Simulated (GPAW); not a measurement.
**Optical response of Ag**

Aim: the dielectric function of Ag, and the optical constants that follow from it.

Main program and level: GPAW 26.7.0; DFT, LDA, plane-wave PAW (GPAW data sets), scalar-relativistic, RPA, optical limit.

### 1. Set-up

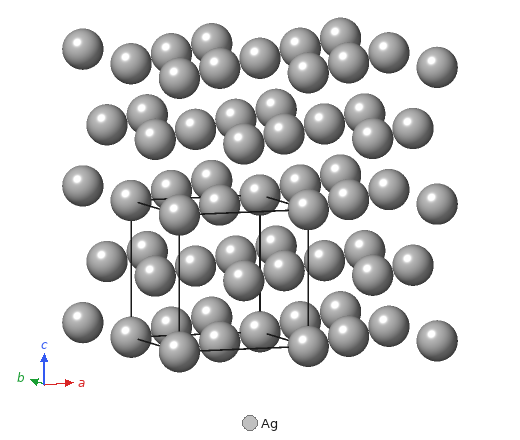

The cell as given, slightly off an axis (silver light grey). 2×2×2 cells are drawn. This picture shows the conventional cell, with its axes. Some periodic images of atoms are drawn too.

### 2. Ground state

First the ground state: is it a metal or has it a gap?

This step: DFT, LDA, plane-wave PAW (GPAW data sets), scalar-relativistic, ground state (GPAW 26.7.0).

gs.py reads:

```python
from ase import Atoms
from ase.dft.bandgap import bandgap
from gpaw import GPAW, PW, FermiDirac

atoms = Atoms(['Ag'],
              cell=[[0.000000000000, 2.042750000000, 2.042750000000],
                    [2.042750000000, 0.000000000000, 2.042750000000],
                    [2.042750000000, 2.042750000000, 0.000000000000]],
              scaled_positions=[[0.000000000000, 0.000000000000, 0.000000000000]],
              pbc=[True, True, True])
atoms.calc = GPAW(mode=PW(500), xc='LDA', kpts={'size': (9, 9, 9), 'gamma': True},
                  occupations=FermiDirac(0.05), maxiter=150, txt='gs.txt')
print('energy (eV)', atoms.get_potential_energy())
print('Fermi level (eV)', atoms.calc.get_fermi_level())
print('valence electrons', atoms.calc.get_number_of_electrons())
print('gap (eV)', bandgap(atoms.calc, output=None)[0])
print('direct gap (eV)', bandgap(atoms.calc, direct=True, output=None)[0])
atoms.calc.write('gs.gpw')
```

On the command line:

```
$ OMP_NUM_THREADS=1 python gs.py
```

Numbers of over 12 decimals in the logs are rounded to 6 here.

The log of the run:

```text
__  _  _
 | _ |_)|_||  |
 |__||  | ||/\| - 26.7.0

Versions:
  Python: 3.12.14
  ASE:    3.29.0
  Numpy:  2.5.5
  Scipy:  1.18.1
  Libxc:  7.0.0

Input parameters:
  mode=PW(ecut=500.0),
  kpts=MonkhorstPack(size=(9, 9, 9), gamma=True),
  maxiter=150,
  occupations=Occupations(name='fermi-dirac', width=0.05, fixmagmom=False),
  xc=XC(name='LDA')

Diagonalizing LCAO Hamiltonian
Converting LCAO to pw mode

       Ag

Atoms  # Å, Bohr magnetons
|   | symbol |        x |        y |        z |    initial magnetic moments |
| 0 |     Ag | 0.000000 | 0.000000 | 0.000000 | ( 0.0000,  0.0000,  0.0000) |

Unit cell  # Å
| periodic |        x |        y |        z |  lengths |    angles |
|      yes | 0.000000 | 2.042750 | 2.042750 | 2.888885 | 60.000000 |
|      yes | 2.042750 | 0.000000 | 2.042750 | 2.888885 | 60.000000 |
|      yes | 2.042750 | 2.042750 | 0.000000 | 2.888885 | 60.000000 |

Number of symmetries: 48
Symmetry operations  # r_c * U_cc + t_c -> r_c
|    | kind |            matrix            |
|  0 |  σ   |  1, 0, 0,  1, 0,-1,  1,-1, 0 |
|  1 |  C2  |  1, 0, 0,  1,-1, 0,  1, 0,-1 |
|  2 |  E   |  1, 0, 0,  0, 1, 0,  0, 0, 1 |
|  3 |  σ   |  1, 0, 0,  0, 0, 1,  0, 1, 0 |
|  4 |  C4  |  1, 0,-1,  1, 0, 0,  1,-1, 0 |
|  5 |  S6  |  1, 0,-1,  1,-1, 0,  1, 0, 0 |
|  6 |  σ   |  1, 0,-1,  0, 1,-1,  0, 0,-1 |
|  7 |  C3  |  1, 0,-1,  0, 0,-1,  0, 1,-1 |
|  8 |  S6  |  1,-1, 0,  1, 0, 0,  1, 0,-1 |
|  9 |  C4  |  1,-1, 0,  1, 0,-1,  1, 0, 0 |
| 10 |  C3  |  1,-1, 0,  0,-1, 1,  0,-1, 0 |
| 11 |  σ   |  1,-1, 0,  0,-1, 0,  0,-1, 1 |
| 12 |  σ   |  0, 1, 0,  1, 0, 0,  0, 0, 1 |
| 13 |  C4  |  0, 1, 0,  0, 1,-1, -1, 1, 0 |
| 14 |  C3  |  0, 1, 0,  0, 0, 1,  1, 0, 0 |
| 15 |  S6  |  0, 1, 0, -1, 1, 0,  0, 1,-1 |
| 16 |  C2  |  0, 1,-1,  1, 0,-1,  0, 0,-1 |
| 17 |  σ   |  0, 1,-1,  0, 1, 0, -1, 1, 0 |
| 18 |  S4  |  0, 1,-1,  0, 0,-1,  1, 0,-1 |
| 19 |  C4  |  0, 1,-1, -1, 1, 0,  0, 1, 0 |
| 20 |  C3  |  0, 0, 1,  1, 0, 0,  0, 1, 0 |
| 21 |  σ   |  0, 0, 1,  0, 1, 0,  1, 0, 0 |
| 22 |  S6  |  0, 0, 1,  0,-1, 1, -1, 0, 1 |
| 23 |  C4  |  0, 0, 1, -1, 0, 1,  0,-1, 1 |
| 24 |  S4  |  0, 0,-1,  1, 0,-1,  0, 1,-1 |
| 25 |  C3  |  0, 0,-1,  0, 1,-1,  1, 0,-1 |
| 26 |  C2  |  0, 0,-1,  0,-1, 0, -1, 0, 0 |
| 27 |  S6  |  0, 0,-1, -1, 0, 0,  0,-1, 0 |
| 28 |  S4  |  0,-1, 1,  1,-1, 0,  0,-1, 0 |
| 29 |  C4  |  0,-1, 1,  0, 0, 1, -1, 0, 1 |
| 30 |  C2  |  0,-1, 1,  0,-1, 0,  1,-1, 0 |
| 31 |  σ   |  0,-1, 1, -1, 0, 1,  0, 0, 1 |
| 32 |  C3  |  0,-1, 0,  1,-1, 0,  0,-1, 1 |
| 33 |  S6  |  0,-1, 0,  0, 0,-1, -1, 0, 0 |
| 34 |  S4  |  0,-1, 0,  0,-1, 1,  1,-1, 0 |
| 35 |  C2  |  0,-1, 0, -1, 0, 0,  0, 0,-1 |
| 36 |  C2  | -1, 1, 0,  0, 1, 0,  0, 1,-1 |
| 37 |  S6  | -1, 1, 0,  0, 1,-1,  0, 1, 0 |
| 38 |  S4  | -1, 1, 0, -1, 0, 1, -1, 0, 0 |
| 39 |  C3  | -1, 1, 0, -1, 0, 0, -1, 0, 1 |
| 40 |  S6  | -1, 0, 1,  0, 0, 1,  0,-1, 1 |
| 41 |  C2  | -1, 0, 1,  0,-1, 1,  0, 0, 1 |
| 42 |  C3  | -1, 0, 1, -1, 1, 0, -1, 0, 0 |
| 43 |  S4  | -1, 0, 1, -1, 0, 0, -1, 1, 0 |
| 44 |  C2  | -1, 0, 0,  0, 0,-1,  0,-1, 0 |
| 45 |  i   | -1, 0, 0,  0,-1, 0,  0, 0,-1 |
| 46 |  σ   | -1, 0, 0, -1, 1, 0, -1, 0, 1 |
| 47 |  C2  | -1, 0, 0, -1, 0, 1, -1, 1, 0 |

BZ-sampling:
  Number of BZ points: 729
  Number of IBZ points: 35

  Monkhorst-Pack size: [9, 9, 9]
  Monkhorst-Pack shift: [0, 0, 0]

K-points  # in reciprocal-cell coordinates
|     |                                coordinates |     weight |
|   0 | (  0.00000000,   0.00000000,   0.00000000) | 0.00137174 |
|   1 | (  0.11111111,   0.11111111,   0.00000000) | 0.00823045 |
|   2 | (  0.11111111,   0.11111111,   0.11111111) | 0.01097394 |
|   3 | (  0.22222222,   0.11111111,   0.11111111) | 0.01646091 |
|   4 | (  0.22222222,   0.22222222,   0.00000000) | 0.00823045 |
|   5 | (  0.22222222,   0.22222222,   0.11111111) | 0.03292181 |
|   6 | (  0.22222222,   0.22222222,   0.22222222) | 0.01097394 |
|   7 | (  0.33333333,   0.22222222,   0.11111111) | 0.03292181 |
|   8 | (  0.33333333,   0.22222222,   0.22222222) | 0.03292181 |
|   9 | (  0.33333333,   0.33333333,  -0.33333333) | 0.01646091 |
| ... |                                            |            |
|  34 | (  0.44444444,   0.44444444,   0.44444444) | 0.01097394 |

Plane wave coefficients: 448
Cutoff: 500.0 eV

Spin-components: 1 (collinear spins)
Bands:           12
Projectors:      6
Spin-degeneracy: 2
Datatype:        complex128

Parallelization:
  kpt:    1
  domain: 1
  band:   1

Density:
  Valence electrons: 17.0
  Components: 1
  Grid points: [15 15 15]
  Charge: 0.0  # |e|

Potential:
  Grid points: [15 15 15]

species:
  Ag:
    name:    Silver
    id:
    Z:       47.0
    valence: 17
    core:    30
    charge:  0.0  # [|e|]
    compensation charges:
      type: gauss
      rc: 0.40  # [Å]
      lmax: 2
    cutoffs:
      filter: 2.35  # [Å]
      core: 2.19  # [Å]
    projectors
    | kind |    occ | energy [eV] | rcut [Å] |
    |   5s |  1.000 |      -4.708 |    1.286 |
    |   4p |  6.000 |     -58.678 |    1.328 |
    |   5p |  0.000 |      -0.844 |    1.328 |
    |   4d | 10.000 |      -7.664 |    1.180 |
    |    s |        |      22.503 |    1.286 |
    |    d |        |      19.547 |    1.180 |

    Using partial waves for Ag as LCAO basis

Reference energy: -144464.532253  # eV

eigensolver:
  PPCG
  Converge bands: occupied
  niter=2

density mixing:
  MSR1-Mixer
  Pratt-step length: 0.05
  Maximum mixing coefficient: 0.75
  Old densities: 10
  SVD Regularization: 0.005
  Good broyden scale: 1.0
  Trust region scale: 1.0
  Backstep threshold: 4.0
  History deletion threshold: 6.0
  Fourier metric: weight=20.0, sigma=0.015

occupation numbers:
  Fermi-Dirac:
    width: 0.0500  # eV

poisson solver:
  ecut: 4000.0  # eV

xc functional:
  name: None

convergence criteria:
- Maximum [total energy] change in last 3 cyles: 0.0005 eV / valence electron
- Maximum integral of absolute [dens]ity change: 0.0001 electrons / valence electron
- Maximum integral of absolute [eigenst]ate change: 4e-08 eV^2 / valence electron
maximum number of iterations: 150

SCF iterations
|iter     |      energy | eigst |  dens |
|iter:   1||   -4.251946 | -0.42 |       |
|iter:   2||   -4.173187 | -2.90 | -1.29 |
|iter:   3||   -3.939469 | -2.20 | -1.34 |
|iter:   4||   -3.934964 | -4.24 | -2.16 |
|iter:   5||   -3.933465c| -4.44 | -2.42 |
|iter:   6||   -3.933466c| -6.62 | -4.06c|
|iter:   7||   -3.933467c| -7.48c| -4.32c|

Converged in 7 steps
SCF loop duration: 2.832 s (0.405 s/step)
Energy contributions relative to reference atoms: (reference = -144464.532253)

Energy contributions:
  Kinetic:          -4.314996
  Coulomb:           2.890612
  Zero:              0.131751
  External:          0.000000
  Xc:               -2.640429
  Entropy:          -0.000811
  Spinorbit:         0.000000
  ----------------------------
  Free energy:      -3.933872
  Extrapolated:     -3.933467

dipole moment: (-12.856718, -12.856718, -12.856718)  # |e|*Ang

Fermi level: 8.154
Eigenvalues  # (at kpt = [0.000, 0.000, 0.000])
| band index |      eig [eV] | occ [0-2] |
|          0 |       -47.343 |     2.000 |
|          1 |       -47.343 |     2.000 |
|          2 |       -47.343 |     2.000 |
|          3 |         0.003 |     2.000 |
|          4 |         3.126 |     2.000 |
|          5 |         3.126 |     2.000 |
|          6 |         3.126 |     2.000 |
|          7 |         4.185 |     2.000 |
|          8 |         4.185 |     2.000 |
|          9 |        27.676 |     0.000 |
|         10 |        27.676 |     0.000 |
|         11 |        27.676 |     0.000 |

No gap
No difference between direct/indirect transitions

--- standard output ---
energy (eV) -3.933467
Fermi level (eV) 8.154325
valence electrons 17.0
gap (eV) 0.0
direct gap (eV) 0.0
```

It took 4.7 s on 1 thread of Arm Neoverse V1, shared host; peak memory 0.12 GiB.

Read-outs, printed or worked out from the files:

| Quantity | Value |
| --- | --- |
| energy | -3.933 eV |
| Fermi energy | 8.154 eV |
| electrons | 17 |

There are states at the Fermi level within the smearing, so the occupations stay smeared and the carriers get a Drude term.

### 3. Bands for the response

At the fixed density, many empty bands are solved on the mesh of the response, since the spectrum sums over them.

This step: DFT, LDA, plane-wave PAW (GPAW data sets), scalar-relativistic, bands at fixed density (GPAW 26.7.0).

nscf.py reads:

```python
from ase.dft.bandgap import bandgap
from gpaw import GPAW, FermiDirac

calc = GPAW('gs.gpw').fixed_density(kpts={'size': (15, 15, 15), 'gamma': True}, nbands=31, convergence={'bands': 25},
                                    occupations=FermiDirac(0.05), txt='nscf.txt')
print('gap (eV)', bandgap(calc, output=None)[0])
print('direct gap (eV)', bandgap(calc, direct=True, output=None)[0])
print('top band over the Fermi level (eV)', min(calc.get_eigenvalues(kpt=k)[24] for k in range(len(calc.get_ibz_k_points()))) - calc.get_fermi_level())
calc.write('full.gpw', mode='all')
```

On the command line:

```
$ OMP_NUM_THREADS=1 python nscf.py
```

The log of the run:

```text
Diagonalizing LCAO Hamiltonian
Converting LCAO to pw mode
convergence criteria:
- Maximum integral of absolute [eigenst]ate change: 4e-08 eV^2 / valence electron
maximum number of iterations: 150

SCF iterations
|iter     |      energy | eigst |  dens |
|iter:   1||             | +3.25 |       |
|iter:   2||             | +1.19 |       |
|iter:   3||             | -1.42 |       |
|iter:   4||             | -3.19 |       |
|iter:   5||             | -5.19 |       |
|iter:   6||             | -6.71 |       |
|iter:   7||             | -7.56c|       |
SCF steps: 7
  __  _  _
 | _ |_)|_||  |
 |__||  | ||/\| - 26.7.0

Versions:
  Python: 3.12.14
  ASE:    3.29.0
  Numpy:  2.5.5
  Scipy:  1.18.1
  Libxc:  7.0.0

Input parameters:
  mode=PW(ecut=500.0),
  convergence={'bands': 25},
  gpts=array([15, 15, 15]),
  kpts=MonkhorstPack(size=(15, 15, 15), gamma=True),
  maxiter=150,
  nbands=31,
  occupations=Occupations(name='fermi-dirac', width=0.05, fixmagmom=False),
  parallel={},
  xc=XC(name='LDA')

--- standard output ---
gap (eV) 0.0
direct gap (eV) 0.0
top band over the Fermi level (eV) 45.257304
```

Wall time 25 s (1 thread); peak memory 0.16 GiB.

### 4. Dielectric function, RPA

Transitions between filled and empty bands, summed over the zone, give the optical response, so mesh, band count and broadening shape it.

The induced potential is part of this response.

This step: DFT, LDA, plane-wave PAW (GPAW data sets), scalar-relativistic, RPA, optical limit (GPAW 26.7.0).

df.py reads:

```python
from gpaw.response.df import DielectricFunction

df = DielectricFunction('full.gpw', frequencies={'type': 'nonlinear', 'domega0': 0.03, 'omega2': 8},
                        ecut=50,
                        eta=0.15,
                        nbands=25,
                        rate=0.05,
                        txt='df.txt')
for direction in ['x']:
    df.get_dielectric_function(xc='RPA', direction=direction, filename=f'df_{direction}.csv')
```

On the command line:

```
$ OMP_NUM_THREADS=1 python df.py
```

The log of the run:

```text
Using integrator: PointIntegrator
NonLinearFrequencyDescriptor(from 0.000 to 109.149 eV, 548 points)
Nonperiodic BCs:  [False False False]
Using integrator: PointIntegrator
NonLinearFrequencyDescriptor(from 0.000 to 109.149 eV, 548 points)
Nonperiodic BCs:  [False False False]
Using integrator: PointIntegrator

Calculating chi0 body with:
    Ground state adapter containing:
    Number of spins: 1
    Number of kpoints: 3375
    Number of irreducible kpoints: 120
    Number of completely occupied states: 8
    Number of partially occupied states: 9

    Linear response parametrization:
    q_c: [0.0, 0.0, 0.0]
    Number of frequency points: 548
    Planewave cutoff: 50.0
    Number of bands: 25
    Number of planewaves: 15
    Broadening (eta): 0.15

Integrating chi0 body.

Symmetries of q_c:
    Direct symmetries (Uq -> q): 48
    Indirect symmetries (TUq -> q): 0
In total 48 allowed symmetries.

120 groups of equivalent kpoints. 96.444444% reduction.

Integral kind: spectral function

Calculating chi0 optical extensions with:
    Ground state adapter containing:
    Number of spins: 1
    Number of kpoints: 3375
    Number of irreducible kpoints: 120
    Number of completely occupied states: 8
    Number of partially occupied states: 9

    Linear response parametrization:
    Number of frequency points: 548
    Planewave cutoff: 50.0
    Number of bands: 25
    Number of planewaves: 15
    Broadening (eta): 0.15
Integrating chi0 head and wings.

Symmetries of q_c:
    Direct symmetries (Uq -> q): 48
    Indirect symmetries (TUq -> q): 0
In total 48 allowed symmetries.

120 groups of equivalent kpoints. 96.444444% reduction.

Integral kind: spectral function wings

Calculating drude chi0 with:
    Number of frequency points:548
    Plasma frequency decay rate: 0.05 eV

    Ground state adapter containing:
    Number of spins: 1
    Number of kpoints: 3375
    Number of irreducible kpoints: 120
    Number of completely occupied states: 8
    Number of partially occupied states: 9

Symmetries of q_c:
    Direct symmetries (Uq -> q): 48
    Indirect symmetries (TUq -> q): 0
In total 48 allowed symmetries.

120 groups of equivalent kpoints. 96.444444% reduction.

Integral kind: intraband
Plasma frequency:
[[12.45+0.j  0.  +0.j  0.  +0.j]
 [ 0.  +0.j 12.45+0.j  0.  +0.j]
 [ 0.  +0.j  0.  +0.j 12.45+0.j]]
```

Run time: 7.3 s. Hardware: 1 thread; peak memory 0.19 GiB.

Sum at mesh points, not converged in k. Table of Im ε, E ∥ x by photon energy; read off at these points:

```tsv
photon energy (eV)	Im ε, E ∥ x
1	15.5
2	2.08
3	1.75
4	4.77
5	4.08
6	2.70
7	2.01
8	1.49
9	1.68
10	1.64
11	1.46
12	1.29
13	1.49
```

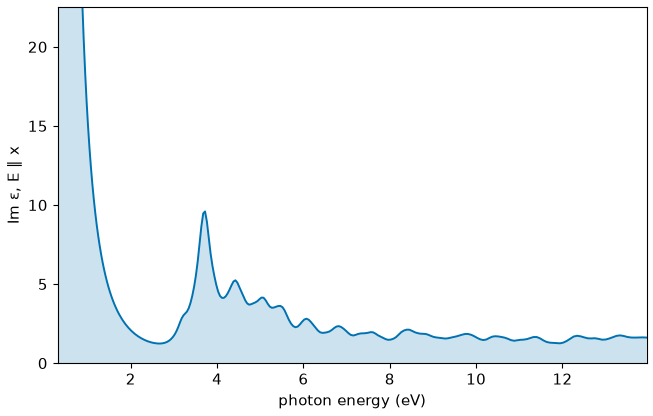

Im ε, E ∥ x, plotted against photon energy. Below 1 eV the curve runs off the scale.

Values under 1 per cm are given as 1; sum at mesh points, not converged in k. Absorption coefficient, E ∥ x against photon energy:

```tsv
photon energy (eV)	absorption coefficient, E ∥ x (1/cm)
1.01	1.2e6
1.99	1.2e6
3.02	9.5e5
3.98	1.2e6
4.98	1.1e6
6.02	1.1e6
6.99	1.1e6
8.03	9.1e5
9.02	1.0e6
10.03	1.0e6
11.03	9.7e5
12.02	8.7e5
13.00	1.0e6
```

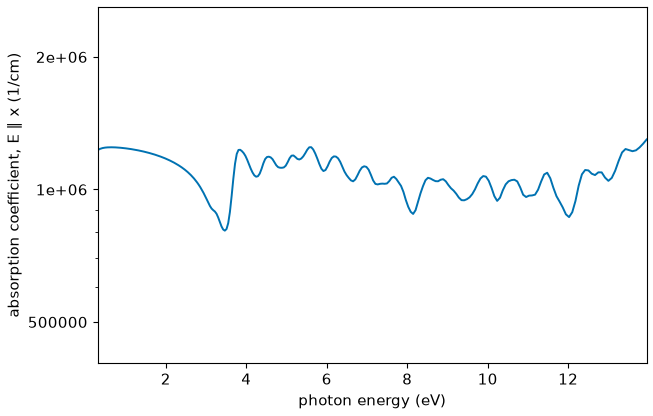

Absorption coefficient, E ∥ x against photon energy.

The loss function −Im 1/ε at q → 0, E ∥ x has structure finer than the step of the table below, so its rows give means over 0.5 eV, whole bins alone (the curve runs from 0.305 to 14.0 eV). Peaks (eV: height): 8.15: 0.548, 10.88: 0.699, 11.87: 0.786, 12.92: 0.664.

Sum at mesh points, not converged in k. The loss function −Im 1/ε at q → 0, E ∥ x by energy loss; means over each step:

```tsv
energy loss (eV)	loss function −Im 1/ε at q → 0, E ∥ x
1.0	6.9e-4
1.5	0.00115
2.0	0.00188
2.5	0.00385
3.0	0.0229
3.5	0.0931
4.0	0.0646
4.5	0.0897
5.0	0.112
5.5	0.117
6.0	0.157
6.5	0.210
7.0	0.260
7.5	0.340
8.0	0.469
8.5	0.442
9.0	0.508
9.5	0.576
10.0	0.580
10.5	0.604
11.0	0.671
11.5	0.669
12.0	0.708
12.5	0.603
13.0	0.627
13.5	0.595
```

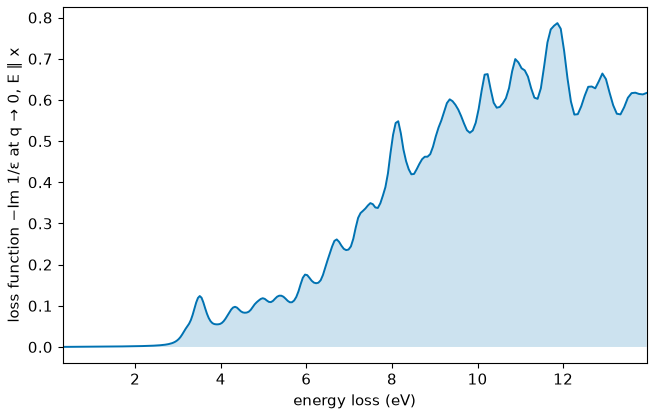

Loss function −Im 1/ε at q → 0, E ∥ x against energy loss.

Sum at mesh points, not converged in k. Table of reflectivity at normal incidence, E ∥ x by photon energy; read off at these points:

```tsv
photon energy (eV)	reflectivity at normal incidence, E ∥ x (%)
0.50	98.4
1.00	98.3
1.50	98.2
2.00	97.9
2.50	97.1
3.00	90.4
3.50	52.9
4.00	72.3
4.50	63.9
4.65	66.0
5.00	58.3
5.50	59.9
5.71	65.3
6.00	54.1
6.33	59.9
6.50	54.5
7.00	50.9
7.50	40.5
8.00	35.5
8.50	31.5
9.00	31.2
9.50	23.0
10.00	26.4
10.50	21.9
11.00	18.6
11.50	21.3
12.00	12.6
12.50	17.0
13.00	14.4
13.50	18.1
```

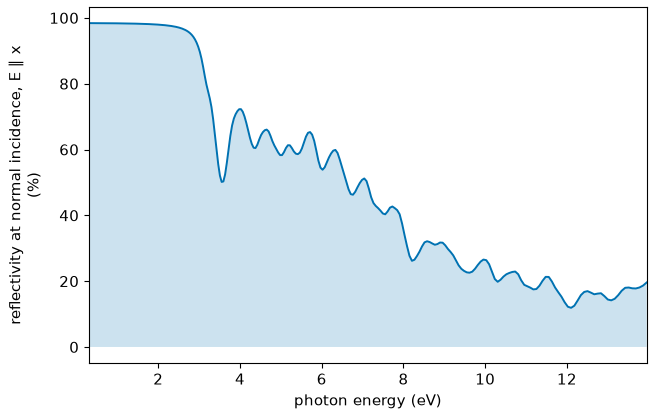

Reflectivity at normal incidence, E ∥ x against photon energy.

Sum at mesh points, not converged in k. Table of Im ε, E ∥ x by photon energy; read off at these points:

```tsv
photon energy (eV)	without local fields	with local fields
1	15.5	15.5
2	2.08	2.08
3	1.75	1.75
4	4.79	4.77
5	4.08	4.08
6	2.72	2.70
7	2.02	2.01
8	1.48	1.49
9	1.67	1.68
10	1.66	1.64
11	1.51	1.46
12	1.37	1.29
13	1.58	1.49
```

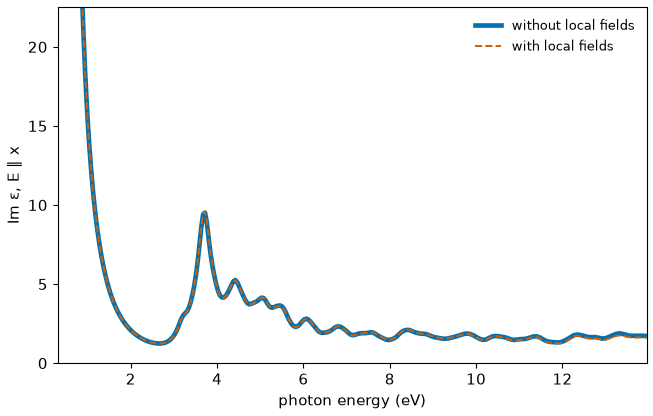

Im ε, E ∥ x against photon energy. Below 1 eV the curve runs off the scale.

At chosen wavelengths:

```tsv
wavelength (nm)	n	k	R (%)	1/α
1550	0.98	15.369	98.4	8.0 nm
633	0.19	5.941	98.0	8.5 nm
532	0.15	4.797	97.5	8.8 nm
405	0.34	3.002	87.4	11 nm
365	0.83	2.384	63.3	12 nm
308	0.79	2.860	72.2	8.6 nm
193	0.57	1.700	57.6	9.0 nm
```

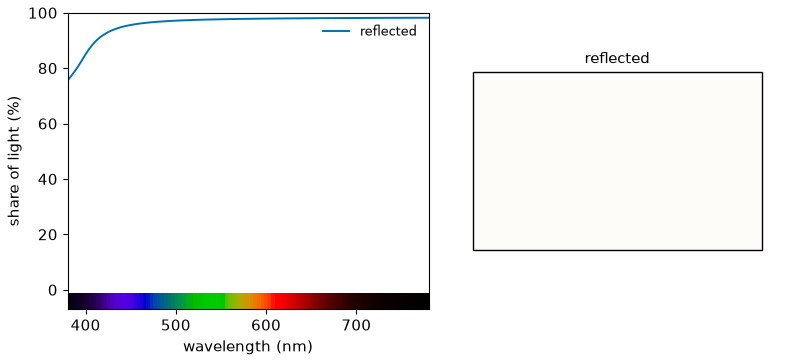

Light reflected across the visible range, with the colour that it makes of daylight (sRGB).

A polished face would reflect 98 % of daylight and look near white (CIE x = 0.315, y = 0.332 under D65).

### 5. Results

**Reading.** At this level (LDA, RPA) Ag is a metal. The mesh is too coarse to trust the carriers' weight, the reflectivity or the colour to better than tens of per cent. A polished face would reflect 98 % of daylight and look near white (CIE x = 0.315, y = 0.332 under D65). The carriers' damping of 0.05 eV is typed, not computed; it shapes the response at the lowest energies. In this version of GPAW the matrix elements of the optical limit are incomplete, which can lower ε − 1 by up to a tenth where first-row anions or d states rule, and shift it by more in d metals. GPAW's carrier term has the form −ωp²/(ω + i·rate)², which damps like twice the rate and fails at low energy, so the curves leave the lowest energies out. The sum runs over mesh points 0.18 Å⁻¹ apart with no interpolation, so peaks are partly noise of the mesh, and the Drude plasma energy, a sum over the Fermi surface, isn't converged.

[Machine, clock and banner lines and Python warnings are left out of the logs.]

[Logs are printed without paths, hosts, clocks, repeated set-up lines and the standing remarks that a program may print on its own settings, such as how far it seeks lower states.]

[Hosts, paths, dates, database ids (printed as entryN), source tags and the programs' standing remarks are cut or masked in the printed files.]
